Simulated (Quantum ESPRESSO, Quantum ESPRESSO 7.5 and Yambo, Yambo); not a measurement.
# MoS2 (2H monolayer): G0W0 with Yambo, start to end

How does a plane-wave GW calculation on MoS2 (2H monolayer) run from the first input to the gap?

Program: Quantum ESPRESSO 7.5 and Yambo 5.3.0. Level of theory: PBE and many-body steps on it, plane waves. Results are calculated unless marked as measured.

**Experimental background.**

- Gap 2.3 eV: quasiparticle (electronic) gap from STS, on graphene; scanning tunnelling spectroscopy; 77 K; monolayer on graphene (“Slow cooling and efficient extraction of C-exciton hot carriers in MoS2 monolayer”, 2017, pmc:5227064).

- Gap 1.93 eV: optical gap (exciton transition) from PL at 79 K; photoluminescence; 79 K; monolayer (ensemble of vapor-phase grown monolayer flakes on HOPG) on graphite (HOPG) (“Direct imaging of the band profile in single layer small MoS2 on graphite: quasiparticle energy gap, metallic edge states and edge band bending”, 2014, arxiv:1401.5100).

- Gap 2.33 eV: quasiparticle gap onset from absorbance critical point analysis; optical absorbance, critical point analysis; 300 K; monolayer (exfoliated monolayer on hBN) on hBN (“Impact of intrinsic and extrinsic imperfections on the electronic and optical properties of MoS2”, 2019, arxiv:1905.01242).

- Gap 1.85 eV: optical gap, exciton emission peak from PL; photoluminescence, 532 nm; 300 K; monolayer (CVD-grown monolayer) on SiO2/Si (“Enhancing and controlling valley magnetic response in MoS2/WS2 heterostructures by all-optical route”, 2019, pmc:6748949).

- Gap 2.4 eV: quasiparticle gap of monolayer from STS; scanning tunnelling spectroscopy; monolayer (CVD-grown on highly oriented pyrolytic graphite, n-type, UHV) on HOPG (“Nanoscale redox mapping at the MoS2-liquid interface”, 2021, pmc:7910562).

This is a selection; 32 further reports are not listed.

## Step 1: The structure

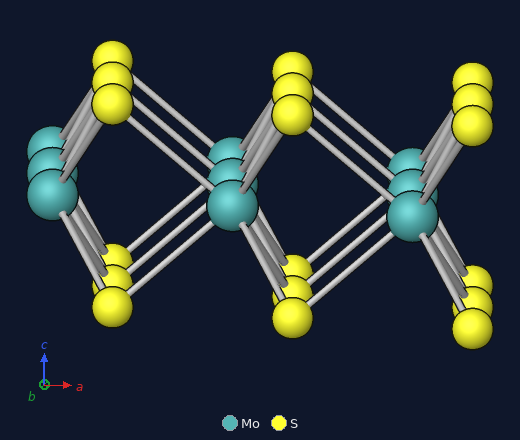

Start, viewed nearly edge on; molybdenum teal, sulfur yellow. 3×3×1 cells are drawn.

The cell holds 3 atoms: 1 Mo and 2 S. Its edges and angles: a = 3.185 Å, b = 3.185 Å, c = 16.000 Å, α = 90.0°, β = 90.0°, γ = 120.0°. Vacuum lies along c.

The structure was relaxed with PBE. The runs that relaxed it are not among those shown.

## Step 2: Ground state

This step: Quantum ESPRESSO 7.5; DFT, PBE with spin-orbit coupling, plane waves, norm-conserving pseudopotentials.

The ground-state density comes first.

pw.in reads:

```
&control
  calculation = 'scf'
  prefix = 'x'
  outdir = 'o'
  pseudo_dir = 'pseudo'
/
&system
  ibrav = 0
  nat = 3
  ntyp = 2
  ecutwfc = 72.0
  nbnd = 36
  force_symmorphic = .true.
  noncolin = .true.
  lspinorb = .true.
/
&electrons
  conv_thr = 1e-10
  electron_maxstep = 80
  mixing_beta = 0.5
/
ATOMIC_SPECIES
  Mo 95.95 Mo.upf
  S 32.06 S.upf
CELL_PARAMETERS angstrom
  3.1851812601 -0.0000000000 0.0000000000
  -1.5925906300 2.7584478869 0.0000000000
  0.0000000000 0.0000000000 16.0000000000
ATOMIC_POSITIONS crystal
  Mo 0.3333333333 0.6666666667 0.5000000000
  S 0.6666666667 0.3333333333 0.5976880399
  S 0.6666666667 0.3333333333 0.4023119601
K_POINTS automatic
  12 12 1 0 0 0
```

Started as:

```
OMP_NUM_THREADS=1 mpirun -n 4 pw.x -nk 4 -in pw.in > pw.out
```

Output:

```text
Program PWSCF v.7.5 starts

     This program is part of the open-source Quantum ESPRESSO suite
     for quantum simulation of materials; please cite
         "P. Giannozzi et al., J. Phys.:Condens. Matter 21 395502 (2009);
         "P. Giannozzi et al., J. Phys.:Condens. Matter 29 465901 (2017);
         "P. Giannozzi et al., J. Chem. Phys. 152 154105 (2020);
     in publications or presentations arising from this work. More details at
     Message from routine setup:
     using ibrav=0 with symmetry is DISCOURAGED, use correct ibrav instead

     G-vector sticks info

     bravais-lattice index     =            0
     lattice parameter (alat)  =       6.0191  a.u.
     unit-cell volume          =     948.6708 (a.u.)^3
     number of atoms/cell      =            3
     number of atomic types    =            2
     number of electrons       =        26.00
     number of Kohn-Sham states=           36
     kinetic-energy cutoff     =      72.0000  Ry
     charge density cutoff     =     288.0000  Ry
     scf convergence threshold =      1.0E-10
     mixing beta               =       0.5000
     number of iterations used =            8  plain     mixing
     Exchange-correlation= PBE
                           (   1   4   3   4   0   0   0)
     Non magnetic calculation with spin-orbit

     celldm(1)=   6.019120  celldm(2)=   0.000000  celldm(3)=   0.000000
     celldm(4)=   0.000000  celldm(5)=   0.000000  celldm(6)=   0.000000

     crystal axes: (cart. coord. in units of alat)
               a(1) = (   1.000000  -0.000000   0.000000 )
               a(2) = (  -0.500000   0.866025   0.000000 )
               a(3) = (   0.000000   0.000000   5.023262 )

     reciprocal axes: (cart. coord. in units 2 pi/alat)
               b(1) = (  1.000000  0.577350 -0.000000 )
               b(2) = (  0.000000  1.154701 -0.000000 )
               b(3) = ( -0.000000 -0.000000  0.199074 )
     Pseudo is Norm-conserving + core correction, Zval = 14.0
     Generated using ONCVPSP code by D. R. Hamann
     Using radial grid of 1640 points, 10 beta functions with:
     Pseudo is Norm-conserving + core correction, Zval =  6.0
     Generated using ONCVPSP code by D. R. Hamann
     Using radial grid of 1146 points, 10 beta functions with:
     Mo               14.00    95.95000     Mo( 1.00)
     S                 6.00    32.06000     S ( 1.00)

     12 Sym. Ops. (no inversion) found

   Cartesian axes

     site n.     atom                  positions (alat units)
         1        Mo     tau(   1) = (  -0.0000000   0.5773503   2.5116310  )
         2        S      tau(   2) = (   0.5000000   0.2886751   3.0023436  )
         3        S      tau(   3) = (   0.5000000   0.2886751   2.0209184  )

     number of k points=    19
                       cart. coord. in units 2pi/alat
        k(    1) = (   0.0000000   0.0000000   0.0000000), wk =   0.0069444
        k(    2) = (   0.0000000   0.0962250   0.0000000), wk =   0.0416667
        k(    3) = (   0.0000000   0.1924501   0.0000000), wk =   0.0416667
        k(    4) = (   0.0000000   0.2886751   0.0000000), wk =   0.0416667
        k(    5) = (   0.0000000   0.3849002   0.0000000), wk =   0.0416667
        k(    6) = (   0.0000000   0.4811252   0.0000000), wk =   0.0416667
        k(    7) = (   0.0000000  -0.5773503   0.0000000), wk =   0.0208333
        k(    8) = (   0.0833333   0.1443376   0.0000000), wk =   0.0416667
        k(    9) = (   0.0833333   0.2405626   0.0000000), wk =   0.0833333
        k(   10) = (   0.0833333   0.3367877   0.0000000), wk =   0.0833333
     [... 7 further rows ...]
        k(   18) = (   0.2500000   0.5292377   0.0000000), wk =   0.0833333
        k(   19) = (   0.3333333   0.5773503   0.0000000), wk =   0.0138889

     Dense  grid:    78259 G-vectors     FFT dimensions: (  36,  36, 180)

     Initial potential from superposition of free atoms

     starting charge      25.9985, renormalised to      26.0000
     Starting wfcs are   36 randomized atomic wfcs

     per-process dynamical memory:   162.2 Mb

     Self-consistent Calculation

     iteration #  1     ecut=    72.00 Ry     beta= 0.50

     total energy              =    -184.68556450 Ry
     estimated scf accuracy    <       0.45581813 Ry

     iteration #  2     ecut=    72.00 Ry     beta= 0.50

     total energy              =    -184.62446884 Ry
     estimated scf accuracy    <       1.81056183 Ry

     iteration #  3     ecut=    72.00 Ry     beta= 0.50

     total energy              =    -184.88441337 Ry
     estimated scf accuracy    <       0.02969413 Ry

     iteration #  4     ecut=    72.00 Ry     beta= 0.50

     total energy              =    -184.88766240 Ry
     estimated scf accuracy    <       0.00152034 Ry

     iteration #  5     ecut=    72.00 Ry     beta= 0.50

     total energy              =    -184.88799281 Ry
     estimated scf accuracy    <       0.00010873 Ry

     iteration #  6     ecut=    72.00 Ry     beta= 0.50

     total energy              =    -184.88800561 Ry
     estimated scf accuracy    <       0.00000406 Ry

     iteration #  7     ecut=    72.00 Ry     beta= 0.50

     total energy              =    -184.88800714 Ry
     estimated scf accuracy    <       0.00000296 Ry

     iteration #  8     ecut=    72.00 Ry     beta= 0.50

     total energy              =    -184.88800769 Ry
     estimated scf accuracy    <       0.00000025 Ry

     iteration #  9     ecut=    72.00 Ry     beta= 0.50

     total energy              =    -184.88800771 Ry
     estimated scf accuracy    <       0.00000005 Ry

     iteration # 10     ecut=    72.00 Ry     beta= 0.50

     total energy              =    -184.88800771 Ry
     estimated scf accuracy    <          3.0E-09 Ry

     iteration # 11     ecut=    72.00 Ry     beta= 0.50

     total energy              =    -184.88800771 Ry
     estimated scf accuracy    <          3.4E-10 Ry

     iteration # 12     ecut=    72.00 Ry     beta= 0.50

     End of self-consistent calculation

          k = 0.0000 0.0000 0.0000 (  9735 PWs)   bands (ev):

   -60.5858 -60.5858 -36.3142 -36.3142 -33.8824 -33.8824 -33.7341 -33.7341
   -13.8070 -13.8070 -12.5062 -12.5062  -5.3261  -5.3261  -2.3746  -2.3746
    -2.3103  -2.3103  -1.4960  -1.4960  -1.2804  -1.2804  -1.1960  -1.1960
     0.2719   0.2719   2.9781   2.9781   3.0572   3.0572   3.2711   3.2711
     3.2716   3.2716   5.6132   5.6132

          k = 0.0000 0.0962 0.0000 (  9746 PWs)   bands (ev):

   -60.5833 -60.5833 -36.3210 -36.3210 -33.8853 -33.8853 -33.7506 -33.7506
   -13.7052 -13.7052 -12.4644 -12.4644  -5.2096  -5.2096  -2.5725  -2.5725
    -2.2346  -2.2346  -1.9888  -1.9888  -1.4007  -1.4007  -0.9006  -0.9006
     0.2191   0.2191   2.8779   2.8779   2.9946   2.9946   3.1461   3.1461
     3.2157   3.2157   5.7931   5.7931

          k = 0.0000 0.1925 0.0000 (  9742 PWs)   bands (ev):

   -60.5766 -60.5766 -36.3400 -36.3400 -33.8971 -33.8971 -33.7909 -33.7909
   -13.4159 -13.4159 -12.3455 -12.3455  -4.9165  -4.9165  -3.0923  -3.0923
    -2.6355  -2.6355  -1.9397  -1.9397  -1.7806  -1.7806  -0.8101  -0.8101
    -0.0166  -0.0166   2.5584   2.5584   2.8326   2.8326   2.8931   2.8931
     3.6117   3.6117   6.2106   6.2106

          k = 0.0000 0.2887 0.0000 (  9784 PWs)   bands (ev):

     [... further k-points ...]

     highest occupied, lowest unoccupied level (ev):     0.3244    1.9222

!    total energy              =    -184.88800771 Ry
     estimated scf accuracy    <          4.2E-11 Ry

     The total energy is the sum of the following terms:
     one-electron contribution =    -790.86124928 Ry
     hartree contribution      =     396.96687662 Ry
     xc contribution           =     -33.33958525 Ry
     ewald contribution        =     242.34595019 Ry

     convergence has been achieved in  12 iterations

     XML data file, charge density, pseudopotentials, collected wavefunctions

=------------------------------------------------------------------------------=
   JOB DONE.
=------------------------------------------------------------------------------=
```

Wall time 2.2 min (4 MPI ranks of Arm Neoverse V1, shared host); peak memory 1 GiB; 8.9 min of CPU time.

Numbers from this step:

- total energy: -2515.5295 eV
- gap: 1.598 eV
- k of the valence top: 0.3333, 0.3333, 0
- k of the conduction bottom: 0.3333, 0.3333, 0
- least direct gap: 1.598 eV

The gap is direct, at (0.333, 0.333, 0.000).

## Step 3: Bands along the symmetry lines

Levels along a band path, at the cheap level, show where the edges lie and whether the meshes to come will hold them.

pw.in reads:

```
&control
  calculation = 'bands'
  prefix = 'x'
  outdir = 'o'
  pseudo_dir = 'pseudo'
/
&system
  ibrav = 0
  nat = 3
  ntyp = 2
  ecutwfc = 72.0
  nbnd = 38
  force_symmorphic = .true.
  noncolin = .true.
  lspinorb = .true.
/
&electrons
  conv_thr = 1e-9
  electron_maxstep = 80
  diago_full_acc = .true.
  diago_thr_init = 5e-6
/
ATOMIC_SPECIES
  Mo 95.95 Mo.upf
  S 32.06 S.upf
CELL_PARAMETERS angstrom
  3.1851812601 -0.0000000000 0.0000000000
  -1.5925906300 2.7584478869 0.0000000000
  0.0000000000 0.0000000000 16.0000000000
ATOMIC_POSITIONS crystal
  Mo 0.3333333333 0.6666666667 0.5000000000
  S 0.6666666667 0.3333333333 0.5976880399
  S 0.6666666667 0.3333333333 0.4023119601
K_POINTS crystal
  25
  0.00000000 0.00000000 0.00000000 1
  0.06250000 0.00000000 0.00000000 1
  0.12500000 0.00000000 0.00000000 1
  0.18750000 0.00000000 0.00000000 1
  0.25000000 0.00000000 0.00000000 1
  0.31250000 0.00000000 0.00000000 1
  0.37500000 0.00000000 0.00000000 1
  0.43750000 0.00000000 0.00000000 1
  0.50000000 0.00000000 0.00000000 1
  0.47916667 0.04166667 0.00000000 1
  0.45833333 0.08333333 0.00000000 1
  0.43750000 0.12500000 0.00000000 1
  0.41666666 0.16666666 0.00000000 1
  0.39583333 0.20833333 0.00000000 1
  0.37500000 0.25000000 0.00000000 1
  0.35416666 0.29166666 0.00000000 1
  0.33333333 0.33333333 0.00000000 1
  0.29166666 0.29166666 0.00000000 1
  0.25000000 0.25000000 0.00000000 1
  0.20833333 0.20833333 0.00000000 1
  0.16666666 0.16666666 0.00000000 1
  0.12500000 0.12500000 0.00000000 1
  0.08333333 0.08333333 0.00000000 1
  0.04166667 0.04166667 0.00000000 1
  0.00000000 0.00000000 0.00000000 1
```

Output:

```text
[banner, memory and clock lines left out]
Program PWSCF v.7.5 starts

     Atomic positions and unit cell read from directory:
     o/x.save/

     Message from routine setup:
     using ibrav=0 with symmetry is DISCOURAGED, use correct ibrav instead

     G-vector sticks info

     bravais-lattice index     =            0
     lattice parameter (alat)  =       6.0191  a.u.
     unit-cell volume          =     948.6708 (a.u.)^3
     number of atoms/cell      =            3
     number of atomic types    =            2
     number of electrons       =        26.00
     number of Kohn-Sham states=           38
     kinetic-energy cutoff     =      72.0000  Ry
     charge density cutoff     =     288.0000  Ry
     Exchange-correlation= PBE
                           (   1   4   3   4   0   0   0)
     Non magnetic calculation with spin-orbit

     celldm(1)=   6.019120  celldm(2)=   0.000000  celldm(3)=   0.000000
     celldm(4)=   0.000000  celldm(5)=   0.000000  celldm(6)=   0.000000

     crystal axes: (cart. coord. in units of alat)
               a(1) = (   1.000000  -0.000000   0.000000 )
               a(2) = (  -0.500000   0.866025   0.000000 )
               a(3) = (   0.000000   0.000000   5.023262 )

     reciprocal axes: (cart. coord. in units 2 pi/alat)
               b(1) = (  1.000000  0.577350 -0.000000 )
               b(2) = (  0.000000  1.154701 -0.000000 )
               b(3) = ( -0.000000 -0.000000  0.199074 )
     Pseudo is Norm-conserving + core correction, Zval = 14.0
     Generated using ONCVPSP code by D. R. Hamann
     Using radial grid of 1640 points, 10 beta functions with:
     Pseudo is Norm-conserving + core correction, Zval =  6.0
     Generated using ONCVPSP code by D. R. Hamann
     Using radial grid of 1146 points, 10 beta functions with:
     Mo               14.00    95.95000     Mo( 1.00)
     S                 6.00    32.06000     S ( 1.00)

     12 Sym. Ops. (no inversion) found

   Cartesian axes

     site n.     atom                  positions (alat units)
         1        Mo     tau(   1) = (  -0.0000000   0.5773503   2.5116310  )
         2        S      tau(   2) = (   0.5000000   0.2886751   3.0023436  )
         3        S      tau(   3) = (   0.5000000   0.2886751   2.0209184  )

     number of k points=    25
                       cart. coord. in units 2pi/alat
        k(    1) = (   0.0000000   0.0000000   0.0000000), wk =   0.0400000
        k(    2) = (   0.0625000   0.0360844   0.0000000), wk =   0.0400000
        k(    3) = (   0.1250000   0.0721688   0.0000000), wk =   0.0400000
[...]
[... 13 further rows ...]
        k(   24) = (   0.0416667   0.0721688   0.0000000), wk =   0.0400000
        k(   25) = (   0.0000000   0.0000000   0.0000000), wk =   0.0400000

     Dense  grid:    78259 G-vectors     FFT dimensions: (  36,  36, 180)

     The potential is recalculated from file :
     o/x.save/charge-density

     Starting wfcs are   36 randomized atomic wfcs +    2 random wfcs

     Band Structure Calculation

     End of band structure calculation

          k = 0.0000 0.0000 0.0000 (  9735 PWs)   bands (ev):

   -60.5859 -60.5859 -36.3143 -36.3143 -33.8825 -33.8825 -33.7342 -33.7342
   -13.8071 -13.8071 -12.5063 -12.5063  -5.3261  -5.3261  -2.3747  -2.3747
    -2.3104  -2.3104  -1.4960  -1.4960  -1.2805  -1.2805  -1.1961  -1.1961
[...]
3.2715   3.2715   5.6132   5.6132   6.0393   6.0393

          k = 0.0625 0.0361 0.0000 (  9744 PWs)   bands (ev):

[...]
3.2101   3.2101   5.7201   5.7201   6.1150   6.1150

          k = 0.1250 0.0722 0.0000 (  9746 PWs)   bands (ev):

[...]
3.3945   3.3945   5.9783   5.9783   6.3368   6.3368

[...]
k = 0.0417 0.0722 0.0000 (  9735 PWs)   bands (ev):

[...]
3.1923   3.2068   5.7521   5.7525   6.1400   6.1401

          k = 0.0000 0.0000 0.0000 (  9735 PWs)   bands (ev):

[...]
-2.3104  -2.3104  -1.4960  -1.4960  -1.2805  -1.2805  -1.1961  -1.1961
     0.2718   0.2718   2.9780   2.9780   3.0572   3.0572   3.2711   3.2711
     3.2715   3.2715   5.6132   5.6132   6.0393   6.4939

     XML data file, pseudopotentials, collected wavefunctions
```

Elapsed: 66 s, on 4 MPI ranks; peak memory 0.63 GiB; 4.4 min of CPU time.

Numbers from this step:

```yaml
gap: 1.598 eV
k_of_the_valence_top: 0.3333, 0.3333, 0
k_of_the_conduction_bottom: 0.3333, 0.3333, 0
least_direct_gap: 1.598 eV
```

The gap is 1.598 eV, as in the run before at this level.

Electronic bands along the path, in eV, zero at the top of the highest filled band:

| point | band 23 | band 24 | band 25 | band 26 | band 27 | band 28 | band 29 | band 30 |
| --- | --- | --- | --- | --- | --- | --- | --- | --- |
| Γ | -1.52 | -1.52 | -0.05 | -0.05 | 2.65 | 2.65 | 2.73 | 2.73 |
| M | -1.04 | -1.04 | -0.68 | -0.68 | 2.17 | 2.17 | 2.69 | 2.69 |
| K | -2.22 | -2.19 | -0.15 | 0.00 | 1.60 | 1.60 | 2.99 | 3.02 |
| Γ | -1.52 | -1.52 | -0.05 | -0.05 | 2.65 | 2.65 | 2.73 | 2.73 |

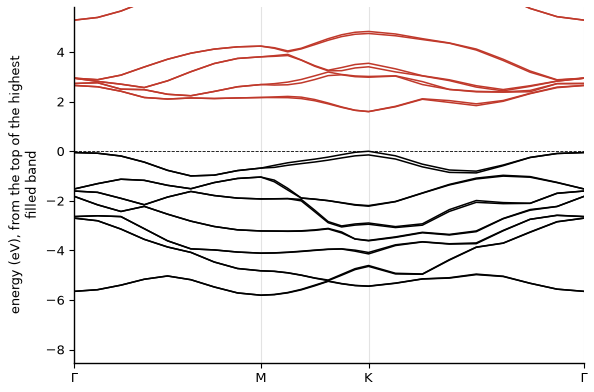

Electronic bands along the path; lines of filled and empty bands in two colours.

(Continued in part 2 of 3.)

[Paths, hosts, dates, memory and timing lines, banners, echoed tables and standing remarks are left out of the program output.]

[Logs are printed without paths, hosts, clocks, repeated set-up lines and the standing remarks that a program may print on its own settings, such as how far it seeks lower states.]

[Runs of the session that timed out or met a known fault of the program may be left out.]

[Hosts, paths, dates, database ids (printed as entryN), source tags and the programs' standing remarks are cut or masked in the printed files.]
